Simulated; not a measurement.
**Run report: Eu, geometry relaxation**

System: Eu (2 atoms in the cell).
Method: DFT PBE, scalar-relativistic, plane waves, PAW, spin-polarised.

The structure derives from an entry of the Crystallography Open Database. Figures and captions count atoms from 1; the log counts them from 0 in places.

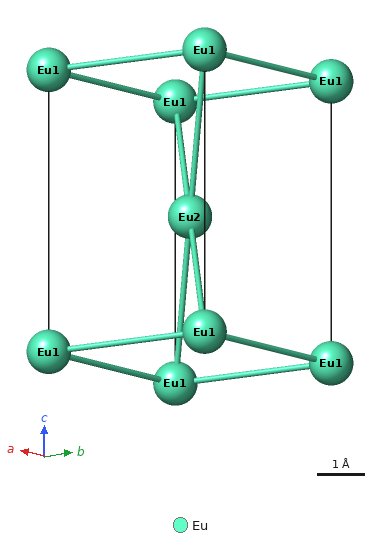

Fig. 1: The starting structure (ball-and-stick view of the cell of the calculation, seen at an oblique angle; atoms are numbered from 1 in the order of the input).

**Input file**
```yaml
crystal:
  lattice:
    - [2.1672303474, -2.1672303474, 2.0903052999]
    - [-2.1672303474, 2.1672303474, 2.0903052999]
    - [-4.4432273546, -4.4432273546, 0.0]
  atoms:
    - { symbol: Eu, position: [0.0, 0.0, 0.0], spin: 7.69 }
    - { symbol: Eu, position: [0.5, 0.5, 0.5], spin: -7.69 }
basis:
  ecutwfc: 420
  ecutrho_ratio: 4
kpoints:
  mp_grid: { grid: [12, 12, 8] }
hamiltonian:
  xc: pbe
scf:
  occupations: { method: gaussian, width: 0.05 }
output:
  forces: true
  stress: true
  eigenvalues: true
  populations: true
magnetization:
  spin_polarized: true
relax:
  f_tol: 0.01
  max_steps: 40
  cell: { stress_tol: 0.1, fix: [volume] }
```

Launch command:
```bash
dft run input.yaml --threads 2 --pin off --max-ram 5120MiB --backend cpu --events-out ev --progress --plain --runs-dir out
```

**What the program printed**
```
Warning: where an SCF of this run starts from atoms to list the orders of its open shells, Eu (site 0, from 0) starts with 6.32 μB on its 4f shell and 0.68 μB on its 5d shell, in the place of the 7.69 μB that the deck gives it: its open shells can hold no more by Hund's first rule. To start from spheres of the given moment, type scf.initial_density.shell_occupations: []
Warning: where an SCF of this run starts from atoms to list the orders of its open shells, Eu (site 1, from 0) starts with -6.32 μB on its 4f shell and -0.68 μB on its 5d shell, in the place of the -7.69 μB that the deck gives it: its open shells can hold no more by Hund's first rule. To start from spheres of the given moment, type scf.initial_density.shell_occupations: []
Eu: projections on atomic orbitals take those of the free atom [Kr 4d10] 4f7 5s2 5p6 5d0 6s2, of charge +0.00 (hamiltonian.pseudopotentials.projection_atoms); the dataset's partial waves leave at most 1.0e-3 of an orbital's norm unspanned inside its sphere
Engine: dft, x86_64-unknown-linux-gnu
Pseudopotentials: kind: paw
Pseudopotential: Eu, paw, valence charge 17, recommended cutoff 420 eV (normal), Eu.paw
Functional definition: PBE
  parameter kappa = 0.804
  parameter beta = 0.06672455060314922
  exchange = pbe_x(kappa = kappa, mu = beta*pi^2/3)
  correlation = pbe_c(beta = beta)
Crystal: 2 atoms, lattice volume = 80.514 Å³
Basis set: ecut = 420 eV, 1565 PW (Γ), exchange–correlation on 50×50×90 points (8 copies of the dense FFT grid, shifted against one another)
Bands: 30, of which v1, the nominal top of the filled ones, is band 17 counted from 1 (16 counted from 0)
Symmetry: 8 space group operations
Space group: Cmmm (ITA 65), of the structure as read, at distance tolerance 4.3e-5 Å
Magnetic group: BNS 65.490 (UNI 588), of the structure as read, at distance tolerance 4.3e-5 Å
k-points: 215 of 1152
Non-local potential: Eu, projectors of the file, l = 0: 3, l = 1: 2, l = 2: 2, l = 3: 3
PAW form: soft (Blöchl's): semilocal exchange-correlation on the pseudo side does not see the compensation charge
PAW one-centre angular grid: Eu, 590 points (default); XC on 64 Gauss nodes
Initial density: superposition of atomic densities (chi_scale 0.1, normalization cell)
Starting moments: Σ|m| = 15.38 μB on 2 of 2 sites
Starting magnetic order: antiferromagnet; a translation exchanges its spin sublattices: spin-degenerate at every k-point
Initial wavefunctions: pseudopotential atomic-orbital guess
Functional: x = pbe(κ = 0.804, μ = 0.2195149727645171), c = pbe(β = 0.06672455060314922)
the translation (0.5, 0.5, 0.5) carries every atom to within crystal.symmetry.tolerance of an atom of its element with the starting moment reversed, but both spin channels are solved: the dense FFT box has an odd point count along it
iter 1 solved again at ethr=1.45e-3 eV; its pass at ethr=3.10e-3 eV (dr2=4.94e-1 eV) is discarded
SCF iter   1: F=—  HF=-17530.997324 eV  |F-HF|=—  |Δ(HF+E_count)|=         —  Δρ=3.49e-2 (↑3.49e-2 ↓3.46e-2)  dr2=4.98e-1  dr2_m=7.36e-1  M=-0.000 μB ∫|m|=13.929 μB  β_m=0.30  ethr=1.45e-3  ⟨swp⟩=1.2  Hψ=62196  notcnv=0
Mixer restart at iter 1: flushing history
preconditioner: auto → Kerker (q_TF=auto, 2.363 Å⁻¹)  [metal: Δε(μ)=0.007 eV  Ē_g=11.572 eV  σ=0.050 eV  W_gap=0.08  n_scr=22 (ndim 8)  ℏωp=22.7 eV  f_vac=0.000  D(μ)=9.82/eV (n_scr^D=138)]
spin=Collinear: Kerker preconditioning applied to the charge; magnetization (m = ρ↑ − ρ↓) channel mixes plain (no charge-response kernel on spin).
SCF iter   2: F=—  HF=-17531.579771 eV  |F-HF|=—  |Δ(HF+E_count)|=   5.82e-1  Δρ=2.26e-2 (↑2.26e-2 ↓2.24e-2)  dr2=1.73e-1  dr2_m=3.19e-1  M=-0.000 μB ∫|m|=13.934 μB  β_m=0.48  ethr=1.45e-3  ⟨swp⟩=3.2  Hψ=26270  notcnv=0
SCF iter   3: F=—  HF=-17532.368745 eV  |F-HF|=—  |Δ(HF+E_count)|=   7.89e-1  Δρ=1.20e-2 (↑1.20e-2 ↓1.19e-2)  dr2=1.23e-1  dr2_m=7.06e-2  M=-0.000 μB ∫|m|=14.063 μB  β_m=0.70  ethr=5.08e-4  ⟨swp⟩=3.0  Hψ=27480  notcnv=0  defer=3170
SCF iter   4: F=—  HF=-17532.846858 eV  |F-HF|=—  |Δ(HF+E_count)|=   4.78e-1  Δρ=5.03e-3 (↑4.96e-3 ↓5.03e-3)  dr2=6.94e-2  dr2_m=4.96e-3  M=-0.000 μB ∫|m|=14.267 μB  β_m=0.85  ethr=3.62e-4  ⟨swp⟩=3.4  Hψ=25385  notcnv=0  defer=3170
SCF iter   5: F=—  HF=-17532.925554 eV  |F-HF|=—  |Δ(HF+E_count)|=   7.87e-2  Δρ=9.73e-4 (↑9.65e-4 ↓9.73e-4)  dr2=3.64e-3  dr2_m=9.25e-5  M=-0.000 μB ∫|m|=14.386 μB  β_m=0.92  ethr=2.04e-4  ⟨swp⟩=3.2  Hψ=27895  notcnv=0  defer=3472
SCF iter   6: F=—  HF=-17532.926098 eV  |F-HF|=—  |Δ(HF+E_count)|=   5.44e-4  Δρ=7.51e-4 (↑6.88e-4 ↓7.51e-4)  dr2=1.14e-3  dr2_m=1.92e-4  M=-0.000 μB ∫|m|=14.366 μB  β_m=0.96  ethr=1.07e-5  ⟨swp⟩=2.0  Hψ=21630  notcnv=0  defer=3470
SCF iter   7: F=—  HF=-17532.926723 eV  |F-HF|=—  |Δ(HF+E_count)|=   6.25e-4  Δρ=1.66e-4 (↑1.66e-4 ↓7.99e-5)  dr2=2.90e-5  dr2_m=6.43e-6  M=0.000 μB ∫|m|=14.378 μB  β_m=0.97  ethr=3.35e-6  ⟨swp⟩=2.1  Hψ=20938  notcnv=0  defer=3470
SCF iter   8: F=—  HF=-17532.926892 eV  |F-HF|=—  |Δ(HF+E_count)|=   1.69e-4  Δρ=1.15e-4 (↑1.15e-4 ↓1.05e-4)  dr2=1.83e-5  dr2_m=4.36e-6  M=-0.000 μB ∫|m|=14.381 μB  β_m=0.75  ethr=8.53e-8  ⟨swp⟩=2.0  Hψ=20170  notcnv=0  defer=3470
SCF iter   9: F=—  HF=-17532.926890 eV  |F-HF|=—  |Δ(HF+E_count)|=   2.20e-6  Δρ=5.16e-5 (↑5.16e-5 ↓2.96e-5)  dr2=2.48e-6  dr2_m=7.39e-7  M=-0.000 μB ∫|m|=14.383 μB  β_m=0.88  ethr=5.38e-8  ⟨swp⟩=2.0  Hψ=17091  notcnv=0  defer=3470
SCF iter  10: F=—  HF=-17532.926894 eV  |F-HF|=—  |Δ(HF+E_count)|=   4.10e-6  Δρ=2.22e-5 (↑2.22e-5 ↓1.09e-5)  dr2=4.59e-7  dr2_m=1.28e-7  M=-0.000 μB ∫|m|=14.384 μB  β_m=0.94  ethr=7.29e-9  ⟨swp⟩=2.0  Hψ=19104  notcnv=0  defer=3470
SCF iter  11: F=—  HF=-17532.926895 eV  |F-HF|=—  |Δ(HF+E_count)|=   8.08e-7  Δρ=7.89e-6 (↑4.69e-6 ↓7.89e-6)  dr2=6.09e-8  dr2_m=1.69e-8  M=-0.000 μB ∫|m|=14.385 μB  β_m=0.97  ethr=1.35e-9  ⟨swp⟩=2.1  Hψ=20113  notcnv=0  defer=3470
SCF iter  12: F=-17532.926895 eV  HF=-17532.926895 eV  |F-HF|=2.33e-8  |Δ(HF+E_count)|=   1.19e-7  Δρ=5.47e-6 (↑1.21e-6 ↓5.47e-6)  dr2=2.58e-8  dr2_m=5.83e-9  M=-0.000 μB ∫|m|=14.385 μB  ethr=1.79e-10  ⟨swp⟩=11.5  Hψ=86797  notcnv=0
SCF 1 converged in 12 iterations: F = -17532.926895 eV  dr2 = 2.58e-8
  greatest PAW one-centre occupation: 1.001 electrons in one spin orbital (limit 2), on the Eu atom at site 1 (counted from 0), in its partial waves of l = 0
relax step   1: F+E_penalty+E_count = -17532.92689513 eV  Δ(F+E_penalty+E_count) = +0.000e0 eV  max|allowed force component| = 1.242e-29 eV/Å  Δτ_max = 0.0000 Å  P = +0.622 GPa  Ω = 80.514 Å³  fix = [volume]  reactions: volume +0.622 GPa  (12 SCF iters, dr2 threshold 1.00e-7 eV, accepted)
Initial density: handed on by an earlier stage of this run
Starting moments: Σ|m| = 15.38 μB on 2 of 2 sites; this step starts from the density that it was given
Initial wavefunctions: pseudopotential atomic-orbital guess (no wavefunctions were taken with the density)
the translation (0.5, 0.5, 0.5) carries every atom to within crystal.symmetry.tolerance of an atom of its element with the starting moment reversed, but both spin channels are solved: the dense FFT box has an odd point count along it
iter 1 solved again at ethr=1.27e-8 eV; its pass at ethr=3.10e-3 eV (dr2=4.32e-6 eV) is discarded
SCF iter   1: F=—  HF=-17532.926895 eV  |F-HF|=—  |Δ(HF+E_count)|=         —  Δρ=1.10e-6 (↑9.27e-7 ↓1.10e-6)  dr2=1.90e-9  dr2_m=4.67e-10  M=-0.000 μB ∫|m|=14.385 μB  β_m=0.65  ethr=1.27e-8  ⟨swp⟩=3.7  Hψ=91651  notcnv=0
preconditioner: auto → Kerker (q_TF=auto, 2.363 Å⁻¹)  [metal: Δε(μ)=0.005 eV  Ē_g=11.184 eV  σ=0.050 eV  W_gap=0.06  n_scr=22 (ndim 8)  ℏωp=22.7 eV  f_vac=0.000  D(μ)=1.82/eV (n_scr^D=8)]
spin=Collinear: Kerker preconditioning applied to the charge; magnetization (m = ρ↑ − ρ↓) channel mixes plain (no charge-response kernel on spin).
SCF iter   2: F=—  HF=-17532.926895 eV  |F-HF|=—  |Δ(HF+E_count)|=   1.95e-8  Δρ=7.79e-7 (↑7.79e-7 ↓5.73e-7)  dr2=8.23e-10  dr2_m=2.01e-10  M=-0.000 μB ∫|m|=14.385 μB  β_m=0.59  ethr=5.58e-12  ⟨swp⟩=3.1  Hψ=24824  notcnv=0
SCF iter   3: F=—  HF=-17532.926895 eV  |F-HF|=—  |Δ(HF+E_count)|=   1.06e-9  Δρ=5.57e-7 (↑4.84e-7 ↓5.57e-7)  dr2=5.20e-10  dr2_m=1.23e-10  M=-0.000 μB ∫|m|=14.385 μB  β_m=0.80  ethr=2.42e-12  ⟨swp⟩=2.0  Hψ=16777  notcnv=0
SCF iter   4: F=—  HF=-17532.926895 eV  |F-HF|=—  |Δ(HF+E_count)|=   1.43e-9  Δρ=1.15e-7 (↑9.16e-8 ↓1.15e-7)  dr2=2.51e-11  dr2_m=2.52e-12  M=0.000 μB ∫|m|=14.386 μB  β_m=0.90  ethr=1.53e-12  ⟨swp⟩=2.3  Hψ=20217  notcnv=0
SCF iter   5: F=-17532.926895 eV  HF=-17532.926895 eV  |F-HF|=2.18e-11  |Δ(HF+E_count)|=  2.55e-11  Δρ=1.45e-7 (↑1.45e-7 ↓4.19e-8)  dr2=2.23e-11  dr2_m=4.25e-12  M=0.000 μB ∫|m|=14.386 μB  ethr=1.00e-12  ⟨swp⟩=4.0  Hψ=47771  notcnv=0
SCF 2 converged in 5 iterations: F = -17532.926895 eV  dr2 = 2.23e-11
  greatest PAW one-centre occupation: 1.001 electrons in one spin orbital (limit 2), on the Eu atom at site 0 (counted from 0), in its partial waves of l = 0
relax step   2: F+E_penalty+E_count = -17532.92689515 eV  Δ(F+E_penalty+E_count) = -2.494e-8 eV  max|allowed force component| = 6.311e-30 eV/Å  Δτ_max = 0.0000 Å  P = +0.622 GPa  Ω = 80.514 Å³  fix = [volume]  reactions: volume +0.622 GPa  stress off target by 5.03e-3 GPa on what of the cell is left free  SCF on the basis re-selected at this cell (its energy is not comparable with the rows above)  (5 SCF iters)
```

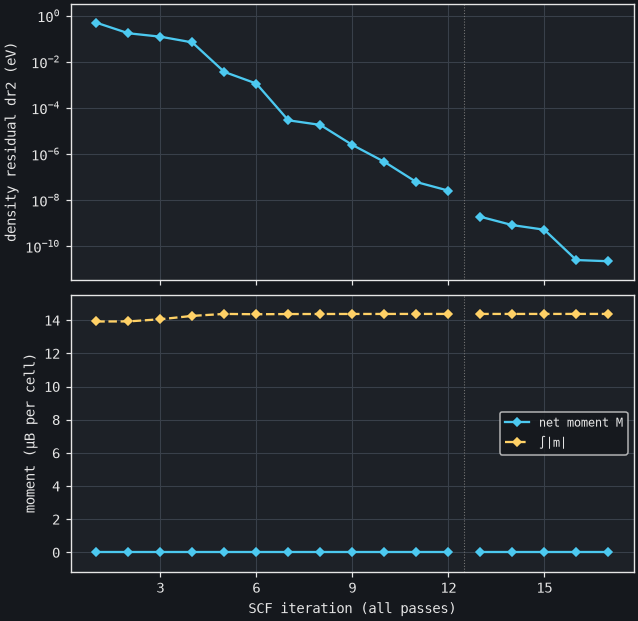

Fig. 2: Convergence of the self-consistent field: density residual dr2 and magnetic moment against the SCF iteration. The dotted lines part the SCF passes of the relaxation: geometry steps, rejected trials and re-solves on a re-selected basis. The passes take 12 and 5 iterations. The net moment stays at 0.0 μB per cell.

```
basis re-selected at this cell: Δ(F+E_penalty+E_count) = -2.494e-8 eV, ΔP = -0.000 GPa vs the last step (what re-selecting the basis moved, of the pressure what is left beyond the Pulay correction that the steps carried, after the strain that the cell walked since its last selection, with what the two solves' SCF thresholds leave and, on support functions, any second-order correction that the steps lacked; it is no measure of the basis error at this ecutwfc). This SCF's stress stands 5.03e-3 GPa from its target on what of the cell is left free (relax.cell.stress_tol is 1.00e-1 GPa) and its largest allowed force component is 6.31e-30 eV/Å (relax.f_tol is 1.00e-2 eV/Å): within both
SCF converged after 5 iterations
Magnetization: 0.0000 μB (17.0000 up, 17.0000 down)
Absolute magnetization: 14.3855 μB (∫|ρ↑−ρ↓|, with the PAW one-centre terms)
Spin contamination: 7.1117 ħ² per cell (⟨S²⟩ above its minimum at these occupations)
Per-site moments (μB) at R_I (Å): [(6.981222773475594, 1.5303222415732658), (-6.981221799569184, 1.5303222415732658)]
Free energy (F): -17532.926895 eV
Harris-Foulkes:  -17532.926895 eV  (|F-HF|=2.18e-11)
Internal energy: -17532.924623 eV  (E = F + TS)
E sigma→0 (E₀):  -17532.925759 eV
Entropy (-TS):   -0.002272 eV (-1.136 meV/atom)
Fermi energy:    9.559350 eV
--- Per-component energies (eV) ---
  E_band       = -73.088046
  E_kinetic    = 702.405502
  E_local      = -4217.598185  (includes V_loc(G=0)·N_el)
  E_nonlocal   = 945.721646
  E_hartree    = 1672.261473
  E_xc         = -353.888366
  E_vxc        = -404.916899  (∫ρ·V_xc dr)
  E_paw        = -12775.004454  (= ΣΔE_a)
  E_vpaw       = -443.222814  (= ΣTr[D̂ρ^β])
  E_aug_tail   = -0.000000  (compensation charges beyond the density's cutoff)
  E_ewald      = -3506.822239
  E_smearing   = -0.002272  (= −TS)
  E_closure    = 0.000000  (closes the sum)
  Σ components = -17532.926895   (vs F -17532.926895, Δ=0.00e0)
--- Forces (eV/Å), atoms counted from 1 ---
  atom   1  Eu    -0.00000000    -0.00000000     0.00000000
  atom   2  Eu    -0.00000000    -0.00000000     0.00000000
  max |Σ_I F_I| component: 3.79e-29 eV/Å
--- Stress (GPa, compression-positive) ---
        0.620364       0.003719       0.000000
        0.003719       0.620364       0.000000
        0.000000       0.000000       0.624287
  P = ⅓ Tr σ = 0.6217 GPa (6.217 kbar)
--- Band table (eV; the first three rows and the last of 430) ---
  k-point 0 ↑: bands = ["-31.9026", "-28.7963", "-10.7083", "-10.5163", "-10.4364", "-8.3387", "-8.1253", "-8.0359", "5.5490", "8.2210", "9.0888", "9.1602", "9.1879", "9.2368", "9.2549", "9.2755", "9.2781", "10.5569", "10.7469", "11.7224", "12.1967", "12.2406", "13.0826", "13.4714", "13.7462", "13.7472", "13.7560", "13.9332", "13.9625", "13.9781"]
  k-point 1 ↑: bands = ["-31.9026", "-28.7964", "-10.7047", "-10.5160", "-10.4364", "-8.3451", "-8.1258", "-8.0359", "5.6387", "8.1448", "9.0882", "9.1566", "9.1865", "9.2354", "9.2525", "9.2758", "9.2780", "10.5822", "10.6715", "11.6931", "12.1875", "12.2748", "13.0089", "13.3960", "13.7588", "13.7851", "13.8212", "13.9338", "13.9675", "13.9808"]
  k-point 2 ↑: bands = ["-31.9026", "-28.7965", "-10.6961", "-10.5154", "-10.4364", "-8.3606", "-8.1270", "-8.0358", "5.8956", "7.8959", "9.0868", "9.1479", "9.1832", "9.2309", "9.2469", "9.2767", "9.2781", "10.5681", "10.6492", "11.5816", "12.0572", "12.4927", "12.8477", "13.2781", "13.7861", "13.8617", "13.9322", "13.9369", "13.9885", "13.9925"]
  k-point 214 ↓: bands = ["-31.8610", "-28.7435", "-10.9197", "-10.6952", "-10.5985", "-8.6276", "-8.3489", "-8.2687", "8.7136", "9.0922", "9.1063", "9.1217", "9.1330", "9.2130", "9.2377", "9.2980", "9.4888", "9.6992", "9.8367", "11.5542", "11.7067", "12.3822", "12.6337", "13.6805", "13.6970", "14.0175", "14.0185", "14.0228", "14.1706", "14.1788"]
--- Relaxed structure (1 steps of the walk, 1 accepted, 1 SCFs on fresh bases) ---
  F+E_penalty+E_count = -17532.92689515 eV   max|allowed force component| = 6.311e-30 eV/Å   (the final SCF, on the basis selected at the relaxed cell)
  cell:  # Å, volume = 80.5144 Å³
    - [2.1672303474, -2.1672303474, 2.0903052999]
    - [-2.1672303474, 2.1672303474, 2.0903052999]
    - [-4.4432273546, -4.4432273546, 0.0]
  atoms:
    - { symbol: Eu, position: [0.0, 0.0, 0.0] }
    - { symbol: Eu, position: [0.5, 0.5, 0.5] }
--- Löwdin populations: 2 sites ---
  site symbol       q [e]    m [muB]
     0     Eu     16.9811     7.2243
     1     Eu     16.9811    -7.2243
  spilling = 0.001114 (of n_electrons = 34.000000)
```

**File populations.tsv**
```
# site	symbol	l	j	q_up	q_dn
# orbitals = lowdin
# n_electrons = 34.000000
# spilling = 0.001114
# projection_atom_Eu: [Kr 4d10] 4f7 5s2 5p6 5d0 6s2
0	Eu	0_5S	-	0.961771	0.966789
0	Eu	0_6S	-	0.390135	0.340307
0	Eu	1_5P	-	2.976966	2.964624
0	Eu	2_5D	-	0.922645	0.599901
0	Eu	3_4F	-	6.851167	0.006760
1	Eu	0_5S	-	0.966789	0.961771
1	Eu	0_6S	-	0.340307	0.390135
1	Eu	1_5P	-	2.964624	2.976966
1	Eu	2_5D	-	0.599901	0.922645
1	Eu	3_4F	-	0.006760	6.851166
```

**Trajectory as extended XYZ (Å, eV, eV/Å), 2 frames, from step=1 to step=2**
```
2
Lattice="2.1672 -2.1672 2.0903 -2.1672 2.1672 2.0903 -4.4432 -4.4432 0.0000" Properties=species:S:1:pos:R:3:forces:R:3 step=1 energy=-17532.92690 pressure_GPa=0.62
Eu    0.0000    0.0000    0.0000    0.0000   0.0000   0.0000
Eu   -2.2216   -2.2216    2.0903    0.0000   0.0000   0.0000
2
Lattice="2.1672 -2.1672 2.0903 -2.1672 2.1672 2.0903 -4.4432 -4.4432 0.0000" Properties=species:S:1:pos:R:3:forces:R:3 step=2 energy=-17532.92690 pressure_GPa=0.62
Eu    0.0000    0.0000    0.0000    0.0000   0.0000   0.0000
Eu   -2.2216   -2.2216    2.0903    0.0000   0.0000   0.0000
```

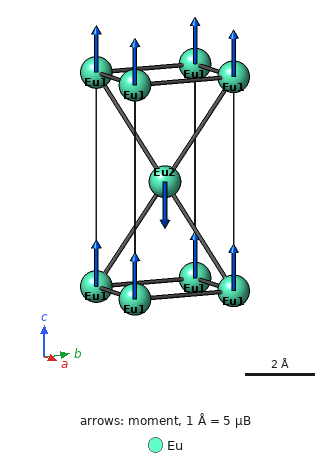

Fig. 3: Magnetic moments of the sites as blue arrows (ball-and-stick view of the cell of the calculation, seen slightly off an axis; atoms are numbered from 1 in the order of the input); small moments hardly show. The run is collinear, so the axis drawn is arbitrary. Site moments: Eu1 (6.98 μB); Eu2 (−6.98 μB). They are counted near the atoms and needn't add up to the moment of the cell.

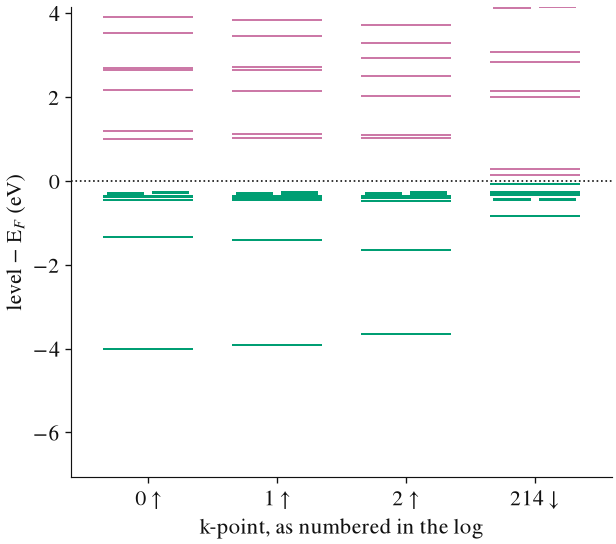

Fig. 4: Kohn–Sham levels near the Fermi level (dotted) at the few k-points that the log prints; levels within 0.02 eV of each other stand side by side. The system is metallic on the full mesh.

**Results in brief**

```tsv
quantity	value
outcome	converged
space group (tolerance 0.01 Å)	Fmmm (69)
electrons treated	34
free energy	−17532.9269 eV
Fermi energy	9.559 eV
gap on the k-point mesh	none (metallic)
net moment of the cell	0.00 μB
integrated absolute moment	14.39 μB
pressure	0.62 GPa
final volume	80.51 Å³
largest force (length of the vector) at the end	under 0.001 eV/Å
final cell	a = 3.710 Å, b = 3.710 Å, c = 6.284 Å, α = 90.00°, β = 90.00°, γ = 111.41°
hardware	2 threads of Intel Xeon (Sapphire Rapids), 32 GiB of memory available, shared host
wall time	44 s (CPU time 86 s)
peak memory	1 GiB
```

**Notes**

The electronic state found may not be the lowest one. The program warns: another magnetic order may lie lower.
